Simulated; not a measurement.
# Vibrational spectrum of crystalline Be₃N₂

Be₃N₂ (space group R3m, No. 160); a = 2.835 Å and c = 14.557 Å. Frequencies computed with PBEsol from force constants that density-functional perturbation theory gave on 3 × 3 × 3 wavevectors (a plane-wave cutoff of 420 eV and 9 × 9 × 9 k-points), at the computed lattice constants. The density of states is smoothed a little.

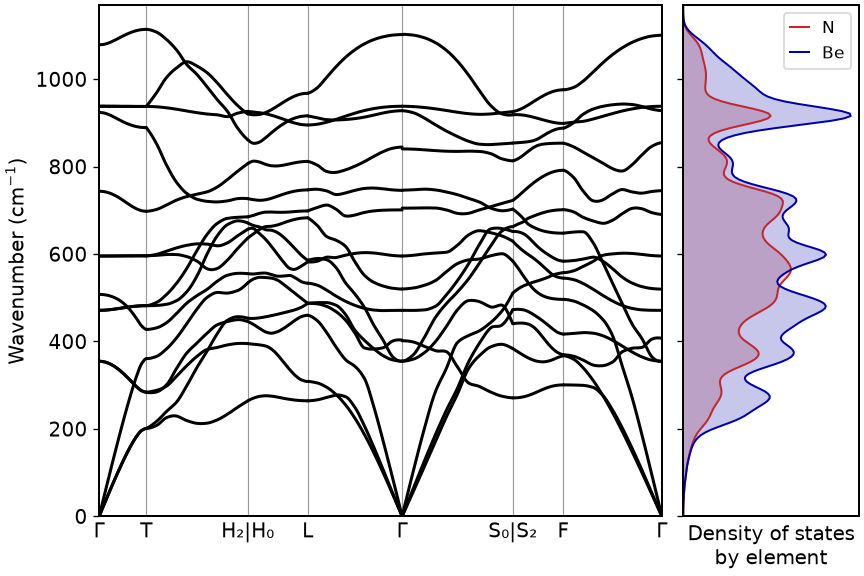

## Questions

1. What is the highest frequency on the path, in cm⁻¹ and in THz?
2. Which of the acoustic branches coincide along a line from Γ?
3. How many atoms does the primitive cell hold, judging by the number of branches?

## Answers

1. 1114 cm⁻¹, which is 33.40 THz.
2. Along Γ–T, for example, the two lowest branches coincide: they are the transverse acoustic pair, which reaches 201 cm⁻¹ at T.
3. Five: there are 15 branches, three for each atom.

Close to Γ the long-range electric field of the longitudinal optical vibrations matters: towards S₀ the highest mode starts at 1103 cm⁻¹, while without that field no zone-centre mode would lie above 938 cm⁻¹. The splitting depends on the direction from which Γ is reached, so some branches jump there.

The structure is taken as given: this run doesn't tell whether it is the form that the compound takes at room conditions.

The run (DFPT phonons, PBEsol, Be3N2, 5 atoms, k-mesh 9×9×9, cutoff 420 eV, q-mesh 3×3×3) took 5.4 min on 4 threads of Arm Neoverse V2, shared host.
